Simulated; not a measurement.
# Ti_Al (−1) in a 72-atom cell of AlN (P6_3mc)

One charge state (−1) of a substitutional impurity in AlN (P6_3mc), run in a cell of 72 host atoms with 1 Al taken out and 1 Ti put in.

Program: an electronic-structure code. Level of theory: plane-wave PAW DFT, r2SCAN; relaxation and single points of a defect supercell at fixed charge in a uniform background. Results are calculated unless marked as measured.

## Step 1: Set-up

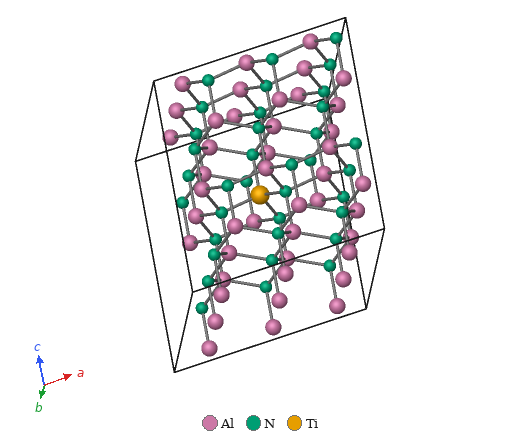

The cell as given, from a free direction (aluminium pink, nitrogen teal, titanium orange). Some periodic images of atoms are drawn too.

The cell holds 72 atoms: 35 Al, 36 N and 1 Ti. Its edges and angles: a = 9.320 Å, b = 9.320 Å, c = 9.956 Å, α = 90.0°, β = 90.0°, γ = 120.0°. It derives from AlN (space group P6_3mc). Nearest the centre at fractional (0.444, 0.556, 0.500): Ti34 at 0.00 Å, N11 at 1.89 Å, N43 at 1.89 Å, N35 at 1.89 Å, N40 at 1.90 Å, Al9 at 3.07 Å, Al13 at 3.07 Å, Al41 at 3.07 Å. The cell carries charge −1.

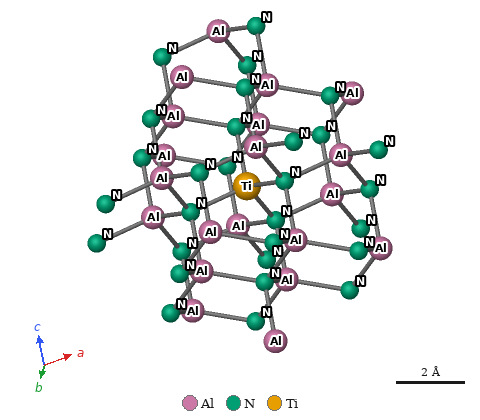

The atoms within 5 Å of the centre.

As a file:

```xyz
72
Lattice="9.3196 0.0000 0.0000 -4.6598 8.0710 0.0000 0.0000 0.0000 9.9565" Properties=species:S:1:pos:R:3 pbc="T T T"
Al    1.5533    0.8968    2.4852
Al    0.0000    1.7936    4.9743
N     1.5533    0.8968    4.3848
N     0.0000    1.7936    1.8957
Al    1.5533    0.8968    7.4634
Al    0.0000    1.7936    9.9525
N     1.5533    0.8968    9.3631
N     0.0000    1.7936    6.8739
Al    0.0000    3.5871    2.4852
Al   -1.5533    4.4839    4.9743
N     0.0000    3.5871    4.3848
N    -1.5533    4.4839    1.8957
Al    0.0000    3.5871    7.4634
Al   -1.5533    4.4839    9.9525
N     0.0000    3.5871    9.3631
N    -1.5533    4.4839    6.8739
Al   -1.5533    6.2774    2.4852
Al   -3.1065    7.1742    4.9743
N    -1.5533    6.2774    4.3848
N    -3.1065    7.1742    1.8957
Al   -1.5533    6.2774    7.4634
Al   -3.1065    7.1742    9.9525
N    -1.5533    6.2774    9.3631
N    -3.1065    7.1742    6.8739
Al    4.6598    0.8968    2.4852
Al    3.1065    1.7936    4.9743
N     4.6598    0.8968    4.3848
N     3.1065    1.7936    1.8957
Al    4.6598    0.8968    7.4634
Al    3.1065    1.7936    9.9525
N     4.6598    0.8968    9.3631
N     3.1065    1.7936    6.8739
Al    3.1065    3.5871    2.4852
Ti    1.5533    4.4839    4.9743
N     3.1065    3.5871    4.3848
N     1.5533    4.4839    1.8957
Al    3.1065    3.5871    7.4634
Al    1.5533    4.4839    9.9525
N     3.1065    3.5871    9.3631
N     1.5533    4.4839    6.8739
Al    1.5533    6.2774    2.4852
Al    0.0000    7.1742    4.9743
N     1.5533    6.2774    4.3848
N     0.0000    7.1742    1.8957
Al    1.5533    6.2774    7.4634
Al    0.0000    7.1742    9.9525
N     1.5533    6.2774    9.3631
N     0.0000    7.1742    6.8739
Al    7.7663    0.8968    2.4852
Al    6.2130    1.7936    4.9743
N     7.7663    0.8968    4.3848
N     6.2130    1.7936    1.8957
Al    7.7663    0.8968    7.4634
Al    6.2130    1.7936    9.9525
N     7.7663    0.8968    9.3631
N     6.2130    1.7936    6.8739
Al    6.2130    3.5871    2.4852
Al    4.6598    4.4839    4.9743
N     6.2130    3.5871    4.3848
N     4.6598    4.4839    1.8957
Al    6.2130    3.5871    7.4634
Al    4.6598    4.4839    9.9525
N     6.2130    3.5871    9.3631
N     4.6598    4.4839    6.8739
Al    4.6598    6.2774    2.4852
Al    3.1065    7.1742    4.9743
N     4.6598    6.2774    4.3848
N     3.1065    7.1742    1.8957
Al    4.6598    6.2774    7.4634
Al    3.1065    7.1742    9.9525
N     4.6598    6.2774    9.3631
N     3.1065    7.1742    6.8739
```

The host's dielectric constants go in as inputs: (4.49, 4.49, 4.72) for the electrons alone, (8.15, 8.15, 9.65) with the ions, computed on the host (DFPT, PBEsol, on the r2SCAN cell), and a cell off the functional's own equilibrium shifts the ionic part.

The cell's shortest repeat is 9.3 Å.

The run is spin-polarised, with the moment locked to 2 μB.

## Step 2: Relaxing the atoms, r2SCAN

Each atom starts 0.05 Å or so off its site in a random direction: a symmetric start keeps its symmetry, and would miss off-centre moves and Jahn–Teller distortions. Forces are taken at one point at (¼, ¼, ¼). The cell holds 1 electron more than the neutral one, with a uniform background that keeps it neutral on the whole. The moment is locked at 2 μB to get this spin state; other moments, where tried, are runs of their own.

A first try with fixed occupations did not converge (100 cycles in all, 4.6 min). This run has a Fermi–Dirac width of 0.01 eV.

qm1_M2.relax_smeared/input.yaml reads:

```yaml
crystal:
  lattice:
    - [9.31956554, 9.0e-08, 0.0]
    - [-4.65978284, 8.07098046, 0.0]
    - [0.0, 0.0, 9.95647772]
  atoms:
    - { symbol: Al, position: [0.22222222, 0.11111111, 0.24960167] }
    - { symbol: Al, position: [0.11111111, 0.22222222, 0.49960167] }
    - { symbol: "N", position: [0.22222222, 0.11111111, 0.44039833] }
    - { symbol: "N", position: [0.11111111, 0.22222222, 0.19039833] }
    - { symbol: Al, position: [0.22222222, 0.11111111, 0.74960167] }
    - { symbol: Al, position: [0.11111111, 0.22222222, 0.99960167] }
    - { symbol: "N", position: [0.22222222, 0.11111111, 0.94039833] }
    - { symbol: "N", position: [0.11111111, 0.22222222, 0.69039833] }
    - { symbol: Al, position: [0.22222222, 0.44444444, 0.24960167] }
    - { symbol: Al, position: [0.11111111, 0.55555556, 0.49960167] }
    - { symbol: "N", position: [0.22222222, 0.44444444, 0.44039833] }
    - { symbol: "N", position: [0.11111111, 0.55555556, 0.19039833] }
    - { symbol: Al, position: [0.22222222, 0.44444444, 0.74960167] }
    - { symbol: Al, position: [0.11111111, 0.55555556, 0.99960167] }
    - { symbol: "N", position: [0.22222222, 0.44444444, 0.94039833] }
    - { symbol: "N", position: [0.11111111, 0.55555556, 0.69039833] }
    - { symbol: Al, position: [0.22222222, 0.77777778, 0.24960167] }
    - { symbol: Al, position: [0.11111111, 0.88888889, 0.49960167] }
    - { symbol: "N", position: [0.22222222, 0.77777778, 0.44039833] }
    - { symbol: "N", position: [0.11111111, 0.88888889, 0.19039833] }
    - { symbol: Al, position: [0.22222222, 0.77777778, 0.74960167] }
    - { symbol: Al, position: [0.11111111, 0.88888889, 0.99960167] }
    - { symbol: "N", position: [0.22222222, 0.77777778, 0.94039833] }
    - { symbol: "N", position: [0.11111111, 0.88888889, 0.69039833] }
    - { symbol: Al, position: [0.55555556, 0.11111111, 0.24960167] }
    - { symbol: Al, position: [0.44444444, 0.22222222, 0.49960167] }
    - { symbol: "N", position: [0.55555556, 0.11111111, 0.44039833] }
    - { symbol: "N", position: [0.44444444, 0.22222222, 0.19039833] }
    - { symbol: Al, position: [0.55555556, 0.11111111, 0.74960167] }
    - { symbol: Al, position: [0.44444444, 0.22222222, 0.99960167] }
    - { symbol: "N", position: [0.55555556, 0.11111111, 0.94039833] }
    - { symbol: "N", position: [0.44444444, 0.22222222, 0.69039833] }
    - { symbol: Al, position: [0.55555556, 0.44444444, 0.24960167] }
    - { symbol: Ti, position: [0.44444444, 0.55555556, 0.49960167], spin: 2.0 }
    - { symbol: "N", position: [0.55555556, 0.44444444, 0.44039833] }
    - { symbol: "N", position: [0.44444444, 0.55555556, 0.19039833] }
    - { symbol: Al, position: [0.55555556, 0.44444444, 0.74960167] }
    - { symbol: Al, position: [0.44444444, 0.55555556, 0.99960167] }
    - { symbol: "N", position: [0.55555556, 0.44444444, 0.94039833] }
    - { symbol: "N", position: [0.44444444, 0.55555556, 0.69039833] }
    - { symbol: Al, position: [0.55555556, 0.77777778, 0.24960167] }
    - { symbol: Al, position: [0.44444444, 0.88888889, 0.49960167] }
    - { symbol: "N", position: [0.55555556, 0.77777778, 0.44039833] }
    - { symbol: "N", position: [0.44444444, 0.88888889, 0.19039833] }
    - { symbol: Al, position: [0.55555556, 0.77777778, 0.74960167] }
    - { symbol: Al, position: [0.44444444, 0.88888889, 0.99960167] }
    - { symbol: "N", position: [0.55555556, 0.77777778, 0.94039833] }
    - { symbol: "N", position: [0.44444444, 0.88888889, 0.69039833] }
    - { symbol: Al, position: [0.88888889, 0.11111111, 0.24960167] }
    - { symbol: Al, position: [0.77777778, 0.22222222, 0.49960167] }
    - { symbol: "N", position: [0.88888889, 0.11111111, 0.44039833] }
    - { symbol: "N", position: [0.77777778, 0.22222222, 0.19039833] }
    - { symbol: Al, position: [0.88888889, 0.11111111, 0.74960167] }
    - { symbol: Al, position: [0.77777778, 0.22222222, 0.99960167] }
    - { symbol: "N", position: [0.88888889, 0.11111111, 0.94039833] }
    - { symbol: "N", position: [0.77777778, 0.22222222, 0.69039833] }
    - { symbol: Al, position: [0.88888889, 0.44444444, 0.24960167] }
    - { symbol: Al, position: [0.77777778, 0.55555556, 0.49960167] }
    - { symbol: "N", position: [0.88888889, 0.44444444, 0.44039833] }
    - { symbol: "N", position: [0.77777778, 0.55555556, 0.19039833] }
    - { symbol: Al, position: [0.88888889, 0.44444444, 0.74960167] }
    - { symbol: Al, position: [0.77777778, 0.55555556, 0.99960167] }
    - { symbol: "N", position: [0.88888889, 0.44444444, 0.94039833] }
    - { symbol: "N", position: [0.77777778, 0.55555556, 0.69039833] }
    - { symbol: Al, position: [0.88888889, 0.77777778, 0.24960167] }
    - { symbol: Al, position: [0.77777778, 0.88888889, 0.49960167] }
    - { symbol: "N", position: [0.88888889, 0.77777778, 0.44039833] }
    - { symbol: "N", position: [0.77777778, 0.88888889, 0.19039833] }
    - { symbol: Al, position: [0.88888889, 0.77777778, 0.74960167] }
    - { symbol: Al, position: [0.77777778, 0.88888889, 0.99960167] }
    - { symbol: "N", position: [0.88888889, 0.77777778, 0.94039833] }
    - { symbol: "N", position: [0.77777778, 0.88888889, 0.69039833] }
  host:
    repeats: [3, 3, 2]
    atoms:
      - { symbol: Al, position: [0.66666667, 0.33333333, 0.49920333] }
      - { symbol: Al, position: [0.33333333, 0.66666667, 0.99920333] }
      - { symbol: "N", position: [0.66666667, 0.33333333, 0.88079667] }
      - { symbol: "N", position: [0.33333333, 0.66666667, 0.38079667] }
total_charge: -1
basis:
  ecutwfc: 500
  xc_grid: 2
hamiltonian:
  xc: r2scan
  pseudopotentials: { kind: paw, paw: { folder: soft_1 } }
kpoints:
  mp_grid: { grid: [1, 1, 1], shift: [0.25, 0.25, 0.25] }
magnetization:
  spin_polarized: true
  initial_magnetization: 2
  spin_locking: { lock_magnetization: hard }
scf:
  occupations: { method: fermi_dirac, width: 0.01 }
  max_iter: 100
output:
  forces: true
  charged_corrections:
    epsilon: [4.49, 4.49, 4.72]
    static_epsilon: [8.15, 8.15, 9.65]
    defect_position: [0.444444, 0.555556, 0.499602]
relax:
  f_tol: 0.02
  max_steps: 80
  random_displacement: { amplitude: 0.05, seed: 7208 }
checkpoint:
  write: "../qm1_M2.relax_smeared.run"
  compress: false
  write_wavefunctions: true
  write_every: 100000
```

On the command line:

```
$ dft run input.yaml --threads 4 --pin off --max-ram 7536MiB --backend cpu --events-out ev --progress --plain --runs-dir out
```

Numbers of over 12 decimals in the logs are rounded to 6 here.

Log:

```text
[... repeated set-up lines and file paths are left out, and long positions are rounded to six places ...]
Warning: This run holds its total moment fixed (magnetization.spin_locking.lock_magnetization: hard) and mixes its density by anderson or broyden (scf.mixing.algorithm, typed or taken by auto). [...]
Engine: dft, aarch64-unknown-linux-gnu
Pseudopotentials: kind: paw
Pseudopotential: Al, paw, valence charge 3, recommended cutoff 500 eV (meta_gga), soft_1/Al.paw
Pseudopotential: N, paw, valence charge 5, recommended cutoff 500 eV (meta_gga), soft_1/N.paw
Pseudopotential: Ti, paw, valence charge 12, recommended cutoff 500 eV (meta_gga), soft_1/Ti.paw
Functional definition: r2SCAN
  parameter k0 = 0.174
  parameter k1 = 0.065
  parameter a1 = 4.9479
  exchange = r2scan_x(k0 = k0, k1 = k1, a1 = a1)
  correlation = r2scan_c
Crystal: 72 atoms, lattice volume = 748.907 Å³
Basis set: ecut = 500 eV, 18913 PW (Γ), exchange–correlation on 144×144×150 points (8 copies of the dense FFT grid, shifted against one another)
Bands: 222, of which v1, the nominal top of the filled ones, is band 149 counted from 1 (148 counted from 0)
Symmetry: 1 space group operations
k-points: 1
Non-local potential: Al, projectors of the file, l = 0: 2, l = 1: 2, l = 2: 1
Non-local potential: N, projectors of the file, l = 0: 2, l = 1: 2, l = 2: 1
Non-local potential: Ti, projectors of the file, l = 0: 3, l = 1: 2, l = 2: 3, l = 3: 1
PAW form: soft (Blöchl's): semilocal exchange-correlation on the pseudo side does not see the compensation charge
PAW frozen core: Al, regenerated for the run's functional (the file was generated under x = pbe(κ = 0.804, μ = 0.219515), c = pbe(β = 0.066725))
PAW frozen core: N, regenerated for the run's functional (the file was generated under x = pbe(κ = 0.804, μ = 0.219515), c = pbe(β = 0.066725))
PAW frozen core: Ti, regenerated for the run's functional (the file was generated under x = pbe(κ = 0.804, μ = 0.219515), c = pbe(β = 0.066725))
PAW one-centre angular grid: Al, 302 points (default); XC on 160 Gauss nodes
PAW one-centre angular grid: N, 302 points (default); XC on 160 Gauss nodes
PAW one-centre angular grid: Ti, 590 points (default); XC on 160 Gauss nodes
Initial density: superposition of atomic densities (chi_scale 0.1, normalization cell, long waves kept (reshape's long-wave potential 0.23 eV rms))
Starting moments: Σ|m| = 2 μB on 1 of 72 sites
Initial wavefunctions: pseudopotential atomic-orbital guess
Functional: x = r2scan, c = r2scan; τ floored in thin density (d = 2e-4 eV/Å³)
SCF iter   1: F=—  HF=-35407.760223 eV  |F-HF|=—  |Δ(HF+E_count)|=         —  Δρ=6.69e-2 (↑6.69e-2 ↓6.59e-2)  dr2=1.71e2  dr2_τ=4.80e0  dr2_m=2.45e-1  M=2.000 μB ∫|m|=2.089 μB  β_m=1.00  ethr=3.10e-3  ⟨swp⟩=6.0  Hψ=1714  notcnv=0  defer=100
preconditioner: auto → Resta (q_TF=auto, 2.340 Å⁻¹)  ε∞=3.4  [insulator: Δε(μ)=0.403 eV  Ē_g=14.853 eV  σ=0.010 eV  W_gap=1.00  n_scr=162 (ndim 8)  ℏωp=23.1 eV  f_vac=0.000  D(μ)=0.00/eV (n_scr^D=0)  ε∞_Penn≈3.4]
spin=Collinear: Resta preconditioning applied to the charge; magnetization (m = ρ↑ − ρ↓) channel mixes plain (no charge-response kernel on spin).
SCF iter   2: F=—  HF=-35377.003875 eV  |F-HF|=—  |Δ(HF+E_count)|=    3.08e1  Δρ=3.52e-2 (↑3.49e-2 ↓3.52e-2)  dr2=4.96e1  dr2_τ=3.60e-1  dr2_m=1.87e-2  M=2.000 μB ∫|m|=2.098 μB  β_m=1.00  ethr=3.10e-3  ⟨swp⟩=3.0  Hψ=834  notcnv=0  defer=134  κ⁻¹=1.0e0(r=1)
SCF iter   3: F=—  HF=-35372.943576 eV  |F-HF|=—  |Δ(HF+E_count)|=    4.06e0  Δρ=1.77e-2 (↑1.76e-2 ↓1.77e-2)  dr2=5.89e0  dr2_τ=6.44e-2  dr2_m=3.01e-2  M=2.000 μB ∫|m|=2.134 μB  β_m=1.00  ethr=3.10e-3  ⟨swp⟩=3.0  Hψ=802  notcnv=0  defer=132  κ⁻¹=6.7e-2(r=2)
[...]
Magnetization: 2.0000 μB (150.0000 up, 148.0000 down)
Absolute magnetization: 2.1178 μB (∫|ρ↑−ρ↓|, with the PAW one-centre terms)
Spin contamination: 0.0062 ħ² per cell (⟨S²⟩ above its minimum at these occupations)
Per-site moments (μB) at R_I (Å): [(0.000191741, 0.776563), (0.0015653, 0.755620), (0.000272293, 0.779453), [... 69 left out ...]
Free energy (F): -35377.504422 eV
Harris-Foulkes:  -35377.504422 eV  (|F-HF|=2.10e-9)
Internal energy: -35377.504422 eV  (E = F + TS)
E sigma→0 (E₀):  -35377.504422 eV
Fermi energy:    11.825953 (↑ 11.825953, ↓ 9.854948) eV
--- Per-component energies (eV) ---
  E_band       = 245.362422
  E_kinetic    = 5963.300703
  E_local      = -9006.046085  (includes V_loc(G=0)·N_el)
  E_nonlocal   = 1629.815852
  E_hartree    = 3440.439991
  E_xc         = -3556.001933
  E_vxc        = -4390.466836  (∫ρ·V_xc dr)
  E_paw        = -22360.395214  (= ΣΔE_a)
  E_vpaw       = -1068.453098  (= ΣTr[D̂ρ^β])
  E_aug_tail   = 0.000335  (compensation charges beyond the density's cutoff)
  E_vtau       = 236.329813  (kinetic-family band-sum trace: ∫τ·v_τ [+ j·A + Jᵃ·Aᵃ] dr)
  E_ewald      = -11485.196498
  E_core_change = -3.421573  (= ΣΔE_core)
  E_smearing   = -0.000000  (= −TS)
  E_closure    = -0.000000  (closes the sum)
  E_deformation_potential = -17.429463  (in the stress; not in F)
  Σ components = -35377.504422   (vs F -35377.504422, Δ=0.00e0)
--- Forces (eV/Å), atoms counted from 1 ---
  atom   1  Al    -0.00048051     0.00007734     0.00093797
  atom   2  Al     0.00153893    -0.00211079    -0.00009365
  [... 6 atoms left out ...]
  atom   9  Al     0.00067828    -0.00072610    -0.00260992
  [... 1 atom left out ...]
  atom  11  N     -0.00173624    -0.00154225    -0.00288884
  [... 1 atom left out ...]
  atom  13  Al     0.00001578     0.00038930    -0.00139460
  [... 20 atoms left out ...]
  atom  34  Ti     0.01001291    -0.00348944     0.00059484
  atom  35  N     -0.00385466     0.00281654     0.00255308
  [... 1 atom left out ...]
  atom  37  Al     0.00023070    -0.00044339    -0.00235592
  [... 2 atoms left out ...]
  atom  40  N     -0.00016973     0.00038919     0.00545738
  atom  41  Al     0.00077613    -0.00109911    -0.00141630
  [... 1 atom left out ...]
  atom  43  N      0.00128877     0.00085774    -0.00121433
  [... 1 atom left out ...]
  atom  45  Al    -0.00068890    -0.00039350    -0.00109003
  [... 27 atoms left out ...]
  max |Σ_I F_I| component: 2.91e-2 eV/Å
--- Charged-cell corrections in eV (Makov–Payne, q = -1.000 e, ε = [8.150, 8.150, 9.650]) ---
  F (periodic)     = -35377.504422  (uncorrected; the corrections below are reported, never added to it)
  E_corr1          = +0.262777  (monopole, q²α_M/2ε̄L, of the cell on which ε is isotropic)
  F Makov-Payne    = -35377.241644  (F + E_corr1; no measured alignment; for a localised charge, not one spread in a band: unchecked)
  no potential alignment in this run, which stands beside a crystal: run the host's input off dft write-host-input, and read the two finished runs by dft place-levels (neither reads a slab, a wire or a sheet, whose cell leaves a vacuum)
--- Band table (eV) ---
  k-point 0 ↑: bands = ["-48.1421", "-23.6043", "-23.6012", "-23.5373", [... 214 left out ...] "17.8795", "17.9301", "17.9688", "18.0680"]
  k-point 0 ↓: bands = ["-46.5648", "-22.2122", "-22.2034", "-21.4114", [... 214 left out ...] "17.9099", "17.9579", "18.0209", "18.1017"]
--- Relaxed structure (8 steps of the walk, 7 accepted, 0 SCFs on fresh bases) ---
  F+E_penalty+E_count = -35377.50442187 eV   max|allowed force component| = 1.004e-2 eV/Å
  atoms:
    - { symbol: Al, position: [0.223249, 0.111997, 0.250682] }
    - { symbol: Al, position: [0.109182, 0.221756, 0.501162] }
    [... 6 atoms left out ...]
    - { symbol: Al, position: [0.218246, 0.442538, 0.249423] }
    [... 1 atom left out ...]
    - { symbol: N, position: [0.197844, 0.432536, 0.434759] }
    [... 1 atom left out ...]
    - { symbol: Al, position: [0.225651, 0.446147, 0.750287] }
    [... 20 atoms left out ...]
    - { symbol: Ti, position: [0.445491, 0.555685, 0.479074] }
    - { symbol: N, position: [0.568463, 0.432507, 0.434775] }
    [... 1 atom left out ...]
    - { symbol: Al, position: [0.554991, 0.446031, 0.750391] }
    [... 2 atoms left out ...]
    - { symbol: N, position: [0.445387, 0.555678, 0.702156] }
    - { symbol: Al, position: [0.558520, 0.782818, 0.249421] }
    [... 1 atom left out ...]
    - { symbol: N, position: [0.568592, 0.803323, 0.434778] }
    [... 1 atom left out ...]
    - { symbol: Al, position: [0.554901, 0.775419, 0.750261] }
    [... 27 atoms left out ...]
[key lines of the parts left out:]
SCF converged after 2 iterations
```

Elapsed: 14 min, on 4 threads of Arm Neoverse V1, shared host; peak memory 3 GiB.

Step by step:

```
step  energy less that of the first step (eV)  largest force component (eV/Å)
   1                                   0.0000                          3.9741
   2                                  -2.3989                          2.6074
   3                                  -3.4070                          0.8715
   4                                  -3.5632                          0.2143
   5                                  -3.5583                          0.3109
   6                                  -3.5784                          0.0616
   7                                  -3.5792                          0.0251
   8                                  -3.5792                          0.0100
```

Relaxation step 5 was tried and not accepted.

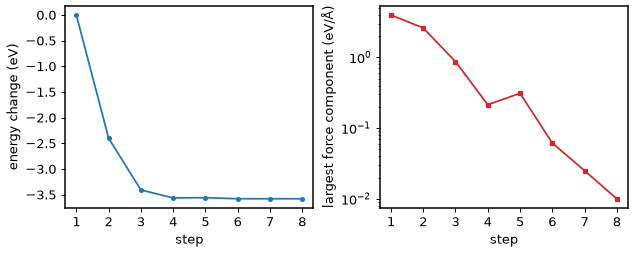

Energy and largest force along the relaxation.

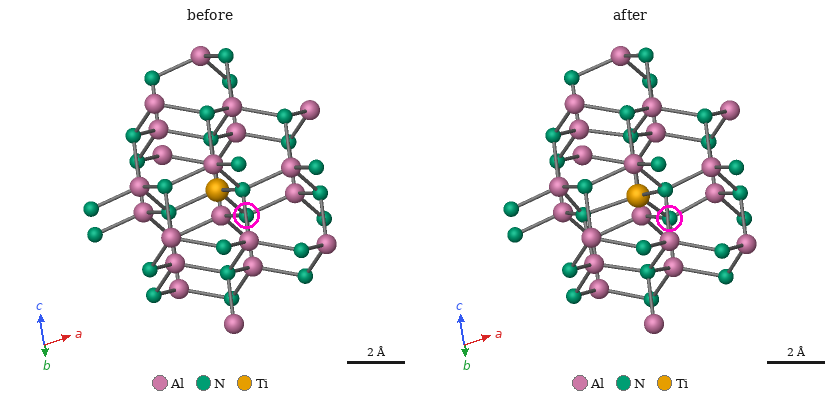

Before and after: the atoms that start within 5 Å of the centre. N43, which moves most, is ringed if it is among them.

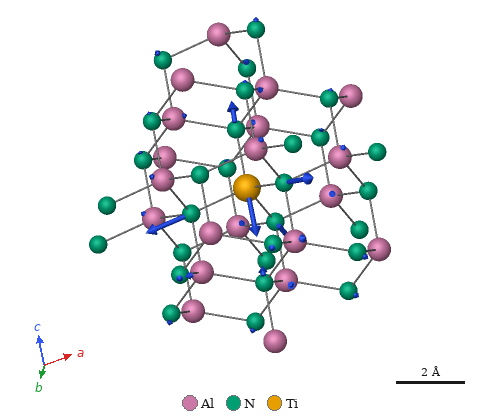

Displacements in the relaxation from the typed sites near the centre, exaggerated, the mean shift taken out; the longest in the cell stands for 0.21 Å.

The atoms that moved most (Å, from the sites as typed, ahead of the random displacement, the mean shift of all atoms taken out):

```
atom      dx      dy      dz  length
 N43  -0.003   0.204  -0.059   0.212
 N11  -0.177  -0.099  -0.060   0.211
Ti34   0.004  -0.002  -0.208   0.208
 N35   0.171  -0.099  -0.059   0.206
 N40   0.003  -0.002   0.114   0.114
 N36   0.003  -0.002   0.049   0.049
Al33   0.034  -0.020  -0.007   0.040
Al41  -0.001   0.038  -0.005   0.038
```

The largest force component ends at 0.0100 eV/Å, within the tolerance of 0.02 eV/Å. The energy fell by 3.58 eV, counted from the randomly displaced start.

Neighbours of Ti34 at the end:

```
atom  distance (Å)
 N35         2.035
 N43         2.047
 N11         2.047
 N40         2.221
 N36         2.822
Al33         2.930
Al41         2.931
 Al9         2.931
```

(Continued in part 2 of 2.)

[Logs are printed without paths, hosts, clocks, repeated set-up lines and the standing remarks that a program may print on its own settings, such as how far it seeks lower states.]

[Hosts, paths, dates, database ids (printed as entryN), source tags and the programs' standing remarks are cut or masked in the printed files.]

[A defect's name tells the site on which it was built; relaxed atoms can leave that site.]

[For some hosts the program warned that the k-mesh of the response run may be too coarse for force constants and the static dielectric constant; such warnings are not shown here.]
